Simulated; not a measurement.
# BaS2: relaxation and properties, part 2 of 3

The task, for BaS2: relax cell and atoms, compute bands, density of states and charges, locate the band edges and the effective masses and compare with the cell as listed.

DFT PBE, scalar-relativistic, plane waves, PAW. The steps go on from the part before.

**4. Variant: xc r2scan, lower_state_search standard, dr2_threshold 1.0e-05, ecutwfc left out**

Contents of input.yaml:

```yaml
crystal:
  lattice:
    - [4.6566434424, -2.4039707295, 0.0039026162]
    - [4.6566434424, 2.4039707295, 0.0039026162]
    - [-4.2730734135, 0.0, 8.0256504119]
  atoms:
    - { symbol: Ba, position: [0.8600426362, 0.1399573638, 0.25] }
    - { symbol: Ba, position: [0.1399573638, 0.8600426362, 0.75] }
    - { symbol: S, position: [0.8043618487, 0.5170934004, 0.0207181966] }
    - { symbol: S, position: [0.4829065996, 0.1956381513, 0.4792818034] }
    - { symbol: S, position: [0.1956381513, 0.4829065996, 0.9792818034] }
    - { symbol: S, position: [0.5170934004, 0.8043618487, 0.5207181966] }
kpoints:
  mp_grid: { grid: [8, 8, 4] }
hamiltonian:
  xc: r2scan
scf:
  occupations: { method: gaussian, width: 0.02 }
  lower_state_search: standard
  convergence: { dr2_threshold: 1.0e-05 }
output:
  forces: true
  eigenvalues: true
  stress: true
```

Launch:

```
> dft run input.yaml --threads 1 --pin off --max-ram 2560MiB --backend cpu --events-out ev --progress --plain --runs-dir out
```

The log of the run:

```text
Warning: scf.convergence.dr2_threshold = 1e-5 eV is looser than this run's default, which is 1e-7 eV or tighter. The error in the forces grows as the threshold's square root, so leave the key out unless less accurate forces are enough
Warning: output.stress: scf.convergence.dr2_threshold = 1e-5 eV is looser than the 6e-10 eV advised for a printed stress (1e-10 eV for each atom of the cell: 6). What an SCF threshold leaves in a stress goes as its square root, and in the free energy as the threshold itself, and one threshold admits the most on a small cell: of the crystals measured, under no hybrid functional and no lock of the moments, on runs that ended without the residual-converged pass, on stresses that held no estimate of that error, the worst erred by over 100 MPa in a component at 1e-7 eV an atom and by under 5 at 1e-10. Set scf.convergence.dr2_threshold to 6e-10 eV or tighter. The threshold is an SCF's pass mark: one that does not reach it within its budget of iterations ends unconverged, or closes short of it on a stop that the run arms, and scf.convergence.dr2_threshold's page says what that costs each kind of run
Warning: RAYON_NUM_THREADS=1 ignored (pool sized by the plan → 1); use --threads N
Engine: dft, aarch64-unknown-linux-gnu
Pseudopotentials: kind: paw
Pseudopotential: Ba, paw, valence charge 10, recommended cutoff 500 eV (meta_gga), Ba.paw
Pseudopotential: S, paw, valence charge 6, recommended cutoff 500 eV (meta_gga), S.paw
Functional definition: r2SCAN
  parameter k0 = 0.174
  parameter k1 = 0.065
  parameter a1 = 4.9479
  exchange = r2scan_x(k0 = k0, k1 = k1, a1 = a1)
  correlation = r2scan_c
Crystal: 6 atoms, lattice volume = 179.765 Å³
Basis set: ecut = 500 eV, 4591 PW (Γ), exchange–correlation on 160×160×288 points (64 copies of the dense FFT grid, shifted against one another)
Bands: 28, of which v1, the nominal top of the filled ones, is band 22 counted from 1 (21 counted from 0)
Symmetry: 4 space group operations
Space group: C2/c (ITA 15), of the structure as read, at distance tolerance 5.6e-5 Å
k-points: 78 of 256
Non-local potential: Ba, projectors of the file, l = 0: 3, l = 1: 2, l = 2: 2, l = 3: 2
Non-local potential: S, projectors of the file, l = 0: 2, l = 1: 2, l = 2: 2
PAW form: soft (Blöchl's): semilocal exchange-correlation on the pseudo side does not see the compensation charge
PAW frozen core: Ba, regenerated for the run's functional (the file was generated under x = pbe(κ = 0.804, μ = 0.2195149727645171), c = pbe(β = 0.06672455060314922))
PAW frozen core: S, regenerated for the run's functional (the file was generated under x = pbe(κ = 0.804, μ = 0.2195149727645171), c = pbe(β = 0.06672455060314922))
PAW one-centre angular grid: Ba, 302 points (default); XC on 160 Gauss nodes
PAW one-centre angular grid: S, 302 points (default); XC on 160 Gauss nodes
Initial density: superposition of atomic densities (neutral atoms: chi_scale 0, normalization atom), corrected by the library's trained network
Initial wavefunctions: pseudopotential atomic-orbital guess
Functional: x = r2scan, c = r2scan; τ floored in thin density (d = 2e-4 eV/Å³)
SCF iter   1: F=-15562.200016 eV  HF=-15562.096020 eV  |F-HF|=1.04e-1  |Δ(HF+E_count)|=         —  Δρ=4.54e-3  dr2=3.08e-2  dr2_τ=3.76e-2  ethr=1.77e-3  ⟨swp⟩=9.2  Hψ=13629  notcnv=0  defer=2
preconditioner: auto → Resta (q_TF=auto, 2.158 Å⁻¹)  ε∞=3.4  [insulator: Δε(μ)=1.857 eV  Ē_g=11.417 eV  σ=0.020 eV  W_gap=1.00  n_scr=30 (ndim 8)  ℏωp=17.5 eV  f_vac=0.010  D(μ)=0.00/eV (n_scr^D=0)  ε∞_Penn≈3.4]
SCF iter   2: F=-15562.211745 eV  HF=-15562.214668 eV  |F-HF|=2.92e-3  |Δ(HF+E_count)|=   1.19e-1  Δρ=2.40e-3  dr2=7.97e-3  dr2_τ=3.98e-4  ethr=7.01e-5  ⟨swp⟩=3.0  Hψ=5342  notcnv=0  defer=124
SCF iter   3: F=-15562.213273 eV  HF=-15562.213230 eV  |F-HF|=4.34e-5  |Δ(HF+E_count)|=   1.44e-3  Δρ=4.04e-4  dr2=2.55e-4  dr2_τ=2.60e-5  ethr=1.81e-5  ⟨swp⟩=3.0  Hψ=4380  notcnv=0  defer=46
automatic band count: iteration 3 solves 27 bands in place of 28: the levels show a gap, and the empty bands left out lie too high to hold charge; the band table lists the bands solved (type scf.n_extra_bands for more)
SCF iter   4: F=-15562.213318 eV  HF=-15562.213310 eV  |F-HF|=8.29e-6  |Δ(HF+E_count)|=   8.02e-5  Δρ=8.66e-5  dr2=1.29e-5  dr2_τ=8.71e-7  ethr=5.80e-7  ⟨swp⟩=2.1  Hψ=3273  notcnv=0  defer=46
iter 5 did not close the SCF: its close was put off for the readings that it lacked (scf_convergence_deferred on its scf_iter line)
SCF iter   5: F=-15562.213320 eV  HF=-15562.213319 eV  |F-HF|=5.83e-7  |Δ(HF+E_count)|=   9.41e-6  Δρ=1.82e-5  dr2=6.11e-7  dr2_τ=2.56e-8  ethr=2.93e-8  ⟨swp⟩=2.0  Hψ=3491  notcnv=0  defer=46
SCF iter   6: F=-15562.213320 eV  HF=-15562.213320 eV  |F-HF|=1.30e-8  |Δ(HF+E_count)|=   6.52e-7  Δρ=2.47e-6  dr2=1.41e-8  dr2_τ=9.57e-10  ethr=1.39e-9  ⟨swp⟩=5.6  Hψ=7868  notcnv=0
SCF 1 converged in 6 iterations: F = -15562.213320 eV  dr2 = 1.41e-8
SCF converged after 6 iterations
Free energy (F): -15562.213320 eV
Harris-Foulkes:  -15562.213320 eV  (|F-HF|=1.30e-8)
Internal energy: -15562.213320 eV  (E = F + TS)
E sigma→0 (E₀):  -15562.213320 eV
Fermi energy:    6.374906 eV
--- Per-component energies (eV) ---
  E_band       = -159.340770
  E_kinetic    = 764.420675
  E_local      = -1154.982292  (includes V_loc(G=0)·N_el)
  E_nonlocal   = 224.283254
  E_hartree    = 370.340420
  E_xc         = -682.777269
  E_vxc        = -675.663164  (∫ρ·V_xc dr)
  E_paw        = -12940.833950  (= ΣΔE_a)
  E_vpaw       = -90.669232  (= ΣTr[D̂ρ^β])
  E_aug_tail   = 0.000002  (compensation charges beyond the density's cutoff)
  E_vtau       = 32.588257  (kinetic-family band-sum trace: ∫τ·v_τ [+ j·A + Jᵃ·Aᵃ] dr)
  E_ewald      = -2142.365926
  E_core_change = -0.298235  (= ΣΔE_core)
  E_smearing   = -0.000000  (= −TS)
  E_closure    = 0.000000  (closes the sum)
  Σ components = -15562.213320   (vs F -15562.213320, Δ=0.00e0)
--- Forces (eV/Å), atoms counted from 1 ---
  atom   1  Ba     0.00000000     0.01750057     0.00000000
  atom   2  Ba     0.00000000    -0.01750057    -0.00000000
  atom   3  S      0.15205298    -0.11091508    -0.03940005
  atom   4  S     -0.15205298    -0.11091508     0.03940005
  atom   5  S     -0.15205298     0.11091508     0.03940005
  atom   6  S      0.15205298     0.11091508    -0.03940005
  max |Σ_I F_I| component: 2.78e-17 eV/Å
--- Stress (GPa, compression-positive) ---
       -0.438912      -0.000000       0.154127
       -0.000000      -0.422159      -0.000000
        0.154127      -0.000000      -0.281554
  P = ⅓ Tr σ = -0.3809 GPa (-3.809 kbar)
--- Band table (eV; the first three rows and the last of 78) ---
  k-point 0: bands = ["-21.9433", "-21.9237", "-9.3789", "-9.0147", "-6.8057", "-6.7688", "-6.7664", "-6.7356", "-6.7184", "-6.2362", "-4.6077", "-4.5028", "0.5768", "0.6124", "1.6915", "2.5089", "2.8405", "3.0035", "4.4535", "4.6907", "5.1135", "5.3042", "8.6660", "9.3505", "9.4443", "9.9025", "10.0802"]
  k-point 1: bands = ["-21.9405", "-21.9266", "-9.3322", "-9.0762", "-6.7983", "-6.7792", "-6.7636", "-6.7298", "-6.6455", "-6.3012", "-4.5926", "-4.5184", "0.5761", "0.5947", "1.8737", "2.5329", "2.7696", "2.7901", "4.5552", "4.7811", "5.0474", "5.1874", "8.5928", "9.1196", "9.4972", "9.8500", "10.2784"]
  k-point 2: bands = ["-21.9335", "-21.9335", "-9.2114", "-9.2114", "-6.7864", "-6.7864", "-6.7503", "-6.7503", "-6.4656", "-6.4656", "-4.5558", "-4.5558", "0.5777", "0.5777", "2.3095", "2.3095", "2.6356", "2.6356", "4.8085", "4.8085", "4.9804", "4.9804", "8.6804", "8.6804", "9.8188", "9.8188", "10.6476"]
  k-point 77: bands = ["-21.9281", "-21.9281", "-9.0307", "-9.0307", "-7.1258", "-7.1258", "-6.8331", "-6.8331", "-6.4356", "-6.4356", "-4.9269", "-4.9269", "2.4109", "2.4109", "2.5568", "2.5568", "2.6737", "2.6737", "4.5668", "4.5668", "5.0036", "5.0036", "7.4306", "7.4306", "9.9111", "9.9111", "10.2215"]
```

It took 59 s on 1 thread of Arm Neoverse V1, shared host; peak memory 1 GiB.

```csv
run,ending,energy change,pressure (GPa),gap (eV),force (eV/Å),cycles,time
step 3,converged,-,0.0,1.55,0.00,-,2.2 min
variant,converged,not comparable,-0.4,1.87,0.19,6,59 s
```

A change of functional puts the total energy on another scale; the pressure goes from 0.0 to -0.4 GPa, the gap on the mesh goes from 1.55 to 1.87 eV and the largest force goes from 0.00 to 0.19 eV/Å. The search for lower states and cutoff changed too.

**5. Static run: bands, density of states and charges**

Contents of input.yaml:

```yaml
crystal:
  lattice:
    - [4.6566434424, -2.4039707295, 0.0039026162]
    - [4.6566434424, 2.4039707295, 0.0039026162]
    - [-4.2730734135, 0.0, 8.0256504119]
  atoms:
    - { symbol: Ba, position: [0.8600426362, 0.1399573638, 0.25] }
    - { symbol: Ba, position: [0.1399573638, 0.8600426362, 0.75] }
    - { symbol: S, position: [0.8043618487, 0.5170934004, 0.0207181966] }
    - { symbol: S, position: [0.4829065996, 0.1956381513, 0.4792818034] }
    - { symbol: S, position: [0.1956381513, 0.4829065996, 0.9792818034] }
    - { symbol: S, position: [0.5170934004, 0.8043618487, 0.5207181966] }
basis:
  ecutwfc: 420
kpoints:
  mp_grid: { grid: [8, 8, 4] }
  band_path:
    path:
      - [[0.0, 0.0, 0.0], [-0.33543848, 0.33543848, 0.0]]
      - [[-0.66456152, -0.33543848, 0.0], [-0.5, -0.5, 0.0], [0.0, 0.0, 0.0], [-0.5, -0.5, 0.5], [-0.70562574, -0.29437426, 0.5]]
      - [[-0.29437426, 0.29437426, 0.5], [0.0, 0.0, 0.5], [0.0, 0.0, 0.0]]
      - [[-0.5, 0.0, 0.5], [0.0, 0.0, 0.0], [-0.5, 0.0, 0.0]]
    npoints: 14
hamiltonian:
  xc: pbe
scf:
  occupations: { method: gaussian, width: 0.02 }
  n_extra_bands: 15
output:
  forces: true
  stress: true
  eigenvalues: true
  populations: true
  dos: { projected: true, de: 0.02, nscf_kmesh: { grid: [12, 12, 6] } }
  bader: true
  write_density: true
  write_potential: true
  elf: true
  volumetric_format: npy
```

Launch:

```
> dft run input.yaml --threads 1 --pin off --max-ram 2560MiB --backend cpu --events-out ev --progress --plain --runs-dir out
```

The log of the run:

```text
Warning: RAYON_NUM_THREADS=1 ignored (pool sized by the plan → 1); use --threads N
scf.n_extra_bands = 15 over 22 filled bands (N_el = 44.0): the run solves 37 bands
[... 9 set-up lines as earlier in the session ...]
Crystal: 6 atoms, lattice volume = 179.765 Å³
Basis set: ecut = 420 eV, 3505 PW (Γ), exchange–correlation on 72×72×128 points (8 copies of the dense FFT grid, shifted against one another)
Bands: 37, of which v1, the nominal top of the filled ones, is band 22 counted from 1 (21 counted from 0)
[... 2 set-up lines as earlier in the session ...]
k-points: 78 of 256
[... 8 set-up lines as earlier in the session ...]
SCF iter   1: F=—  HF=-15516.066332 eV  |F-HF|=—  |Δ(HF+E_count)|=         —  Δρ=1.46e-3  dr2=2.38e-3  ethr=1.77e-3  ⟨swp⟩=7.2  Hψ=16162  notcnv=0  defer=226
preconditioner: auto → Resta (q_TF=auto, 2.158 Å⁻¹)  ε∞=3.0  [insulator: Δε(μ)=1.547 eV  Ē_g=12.262 eV  σ=0.020 eV  W_gap=1.00  n_scr=30 (ndim 8)  ℏωp=17.5 eV  f_vac=0.010  D(μ)=0.00/eV (n_scr^D=0)  ε∞_Penn≈3.0]
SCF iter   2: F=—  HF=-15516.067918 eV  |F-HF|=—  |Δ(HF+E_count)|=   1.59e-3  Δρ=8.43e-4  dr2=9.34e-4  ethr=5.42e-6  ⟨swp⟩=2.1  Hψ=5673  notcnv=0  defer=709
SCF iter   3: F=—  HF=-15516.068776 eV  |F-HF|=—  |Δ(HF+E_count)|=   8.58e-4  Δρ=2.53e-4  dr2=1.58e-4  ethr=2.12e-6  ⟨swp⟩=2.0  Hψ=4172  notcnv=0  defer=709
SCF iter   4: F=—  HF=-15516.068750 eV  |F-HF|=—  |Δ(HF+E_count)|=   2.58e-5  Δρ=9.37e-5  dr2=2.17e-5  ethr=3.58e-7  ⟨swp⟩=2.0  Hψ=2835  notcnv=0  defer=709
SCF iter   5: F=—  HF=-15516.068812 eV  |F-HF|=—  |Δ(HF+E_count)|=   6.19e-5  Δρ=1.30e-5  dr2=3.55e-7  ethr=4.94e-8  ⟨swp⟩=2.0  Hψ=3101  notcnv=0  defer=709
SCF iter   6: F=-15516.068813 eV  HF=-15516.068813 eV  |F-HF|=2.44e-8  |Δ(HF+E_count)|=   4.90e-7  Δρ=2.56e-6  dr2=1.72e-8  ethr=2.27e-10  ⟨swp⟩=17.9  Hψ=26333  notcnv=0
SCF 1 converged in 6 iterations: F = -15516.068813 eV  dr2 = 1.72e-8
NSCF: frozen V_eff on 130 k-points
NSCF: frozen V_eff on 242 k-points
SCF converged after 6 iterations
Free energy (F): -15516.068813 eV
Harris-Foulkes:  -15516.068813 eV  (|F-HF|=2.44e-8)
Internal energy: -15516.068813 eV  (E = F + TS)
E sigma→0 (E₀):  -15516.068813 eV
Fermi energy:    6.422122 eV
--- Per-component energies (eV) ---
  E_band       = -136.960693
  E_kinetic    = 765.433031
  E_local      = -1159.699802  (includes V_loc(G=0)·N_el)
  E_nonlocal   = 227.635068
  E_hartree    = 372.206856
  E_xc         = -726.630641
  E_vxc        = -623.483237  (∫ρ·V_xc dr)
  E_paw        = -12852.647401  (= ΣΔE_a)
  E_vpaw       = -91.257078  (= ΣTr[D̂ρ^β])
  E_aug_tail   = 0.000003  (compensation charges beyond the density's cutoff)
  E_ewald      = -2142.365926
  E_smearing   = -0.000000  (= −TS)
  E_closure    = 0.000000  (closes the sum)
  Σ components = -15516.068813   (vs F -15516.068813, Δ=0.00e0)
--- Forces (eV/Å), atoms counted from 1 ---
  atom   1  Ba     0.00000000     0.00041387     0.00000000
  atom   2  Ba     0.00000000    -0.00041387    -0.00000000
  atom   3  S     -0.00317134     0.00020627     0.00044215
  atom   4  S      0.00317134     0.00020627    -0.00044215
  atom   5  S      0.00317134    -0.00020627    -0.00044215
  atom   6  S     -0.00317134    -0.00020627     0.00044215
  max |Σ_I F_I| component: 0.00e0 eV/Å
--- Stress (GPa, compression-positive) ---
        0.007672      -0.000000       0.006111
       -0.000000       0.002618      -0.000000
        0.006111      -0.000000       0.004408
  P = ⅓ Tr σ = 0.0049 GPa (0.049 kbar)
--- Band table (eV; the first three rows and the last of 78) ---
  k-point 0: bands = ["-20.9543", "-20.9362", "-8.5618", "-8.1885", "-6.2185", "-6.1848", "-6.1790", "-6.1493", "-6.1320", "-5.6463", "-3.9990", "-3.8996", "0.9224", "0.9574", "2.0179", "2.8386", "3.1693", "3.3317", "4.6779", "4.9059", "5.3305", "5.5127", "8.5334", "9.0762", "9.2927", "9.7630", "9.8862", "9.9239", "10.0364", "10.7404", "10.9050", "11.6656", "12.0690", "12.4793", "12.6195", "13.1637", "13.2275"]
  k-point 1: bands = ["-20.9516", "-20.9389", "-8.5147", "-8.2527", "-6.2109", "-6.1932", "-6.1768", "-6.1438", "-6.0583", "-5.7111", "-3.9847", "-3.9144", "0.9219", "0.9401", "2.1979", "2.8605", "3.0975", "3.1154", "4.7776", "4.9974", "5.2667", "5.3965", "8.4712", "8.9907", "9.2500", "9.6742", "10.0749", "10.2090", "10.4477", "10.9218", "11.3347", "11.5440", "12.0445", "12.1608", "12.3800", "12.6728", "12.8530"]
  k-point 2: bands = ["-20.9452", "-20.9452", "-8.3920", "-8.3920", "-6.1990", "-6.1990", "-6.1644", "-6.1644", "-5.8760", "-5.8760", "-3.9498", "-3.9498", "0.9235", "0.9235", "2.6302", "2.6302", "2.9640", "2.9640", "5.0273", "5.0273", "5.1959", "5.1959", "8.5590", "8.5590", "9.6280", "9.6280", "10.4367", "10.4367", "10.9242", "10.9242", "11.4347", "11.4347", "11.8389", "11.8389", "12.5228", "12.5228", "12.9345"]
  k-point 77: bands = ["-20.9403", "-20.9403", "-8.2177", "-8.2177", "-6.5094", "-6.5094", "-6.2455", "-6.2455", "-5.8441", "-5.8441", "-4.3260", "-4.3260", "2.7208", "2.7208", "2.8752", "2.8752", "2.9887", "2.9887", "4.8013", "4.8013", "5.2155", "5.2155", "7.3139", "7.3139", "9.7306", "9.7306", "10.0203", "10.0203", "10.2245", "10.2245", "11.3602", "11.3602", "12.4036", "12.4036", "12.4892", "12.4892", "13.4034"]
--- Löwdin populations: 6 sites ---
  site symbol       q [e]
     0     Ba      8.3302
     1     Ba      8.3302
     2      S      6.6548
     3      S      6.6548
     4      S      6.6548
     5      S      6.6548
  spilling = 0.016366 (of n_electrons = 44.000000)
--- Bader charges: 6 sites ---
  site symbol  charge [e]  shift [e]
     0     Ba      1.4570     0.0000
     1     Ba      1.4570     0.0000
     2      S     -0.7285     0.0000
     3      S     -0.7285     0.0000
     4      S     -0.7285     0.0000
     5      S     -0.7285     0.0000
  estimated error of the sums over rays = 2.4e-4 e
```

Wall time 2.9 min (1 thread of Arm Neoverse V1, shared host); peak memory 1.1 GiB.

Site by site:

```csv
atom,Löwdin electrons,Bader charge (e),Bader volume (Å³)
Ba1,8.33,+1.46,27.8
Ba2,8.33,+1.46,27.8
S3,6.65,-0.73,31.0
S4,6.65,-0.73,31.0
S5,6.65,-0.73,31.0
S6,6.65,-0.73,31.0
```

The Löwdin counts miss 0.72 of the 44 electrons, which the atomic orbitals do not span, so they are no charges.

bands.tsv at the labelled points (eV, zero at the valence-band top; the bands nearest the gap):

```tsv
point	band 19	band 20	band 21	band 22	band 23	band 24	band 25	band 26
Γ	-0.97	-0.74	-0.32	-0.13	2.89	3.43	3.65	4.12
C	-0.80	-0.66	-0.44	-0.28	2.39	2.43	3.77	4.33
C2	-0.80	-0.66	-0.44	-0.28	2.39	2.43	3.77	4.33
Y2	-1.14	-0.79	-0.70	-0.43	1.55	1.76	3.77	4.33
Γ	-0.97	-0.74	-0.32	-0.13	2.89	3.43	3.65	4.12
M2	-0.85	-0.85	-0.43	-0.43	1.67	1.67	4.08	4.08
D	-0.67	-0.67	-0.39	-0.39	2.70	2.70	4.45	4.45
D2	-0.67	-0.67	-0.39	-0.39	2.70	2.70	4.45	4.45
A	-0.62	-0.62	-0.45	-0.45	2.91	2.91	3.98	3.98
Γ	-0.97	-0.74	-0.32	-0.13	2.89	3.43	3.65	4.12
L2	-1.05	-0.59	-0.15	0.00	1.60	3.71	4.18	4.62
Γ	-0.97	-0.74	-0.32	-0.13	2.89	3.43	3.65	4.12
V2	-1.06	-0.47	-0.16	-0.05	1.65	3.42	4.19	4.55
```

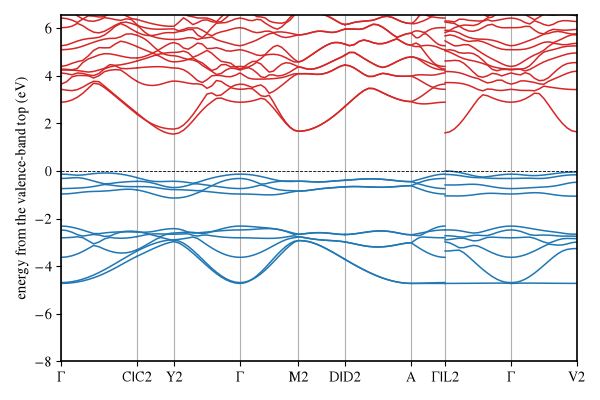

Bands along the path; filled bands blue, empty bands red. Deeper bands lie below the window drawn.

States per cell in windows of 1 eV, from dos.tsv and pdos.tsv (zero at the valence-band top):

| from | to | total | Ba 6s | S 3p |
| --- | --- | --- | --- | --- |
| -4 | -3 | 3.66 | 0.19 | 3.13 |
| -3 | -2 | 6.44 | 0.07 | 5.98 |
| -2 | -1 | 0.64 | 0.00 | 0.58 |
| -1 | 0 | 7.33 | 0.08 | 6.78 |
| 0 | 1 | 0.04 | 0.00 | 0.04 |
| 1 | 2 | 0.84 | 0.01 | 0.62 |
| 2 | 3 | 1.36 | 0.02 | 0.82 |
| 3 | 4 | 3.80 | 0.30 | 0.93 |
| 4 | 5 | 6.14 | 0.68 | 0.80 |
| 5 | 6 | 7.30 | 0.42 | 0.39 |

A further 26 or so states lie below the table's range.

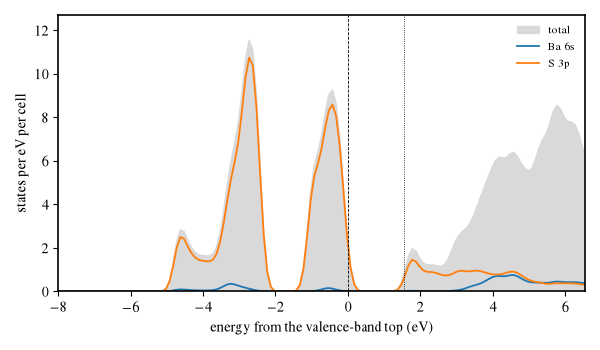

Total and projected density of states, smoothed over about 0.40 eV. The dotted line marks the lowest empty level found on the path.

Axes a, b and c in the maps are those of this run's conventional cell (a, b, c = 9.313, 4.808, 9.092 Å).

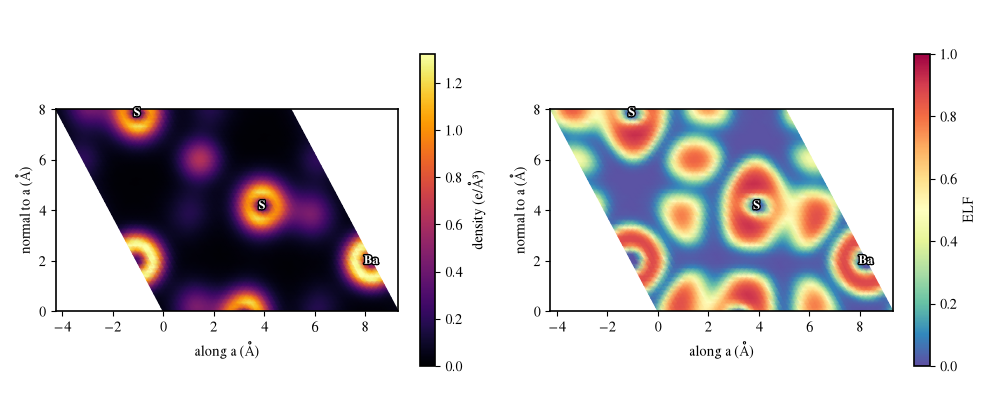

Density (left) and ELF (right) in a lattice plane of the grid's cell (edges 9.31 and 9.09 Å, at 0.140 of the third edge), which holds Ba and S. Only atoms in the plane are labelled. Both are smooth fields of the valence electrons: close to the nuclei they are not physical.

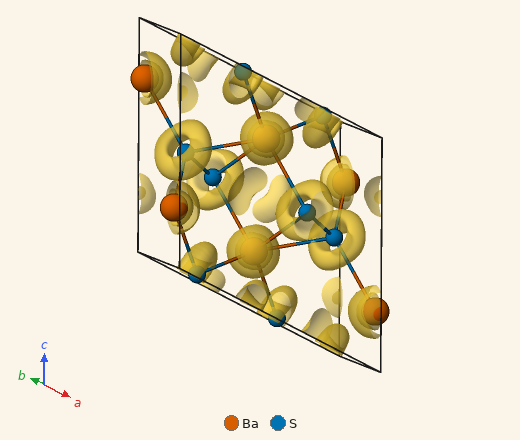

Surface of ELF = 0.85, drawn in one cell.

Outside the cores ELF peaks at 0.93 beside S, off the lines to its neighbours, 0.8 Å from S; 0.93 in the shell around S, 0.9 Å from S; 0.77 on the S–S line, 1.1 Å from S.

(Part 2 of 3 ends here.)
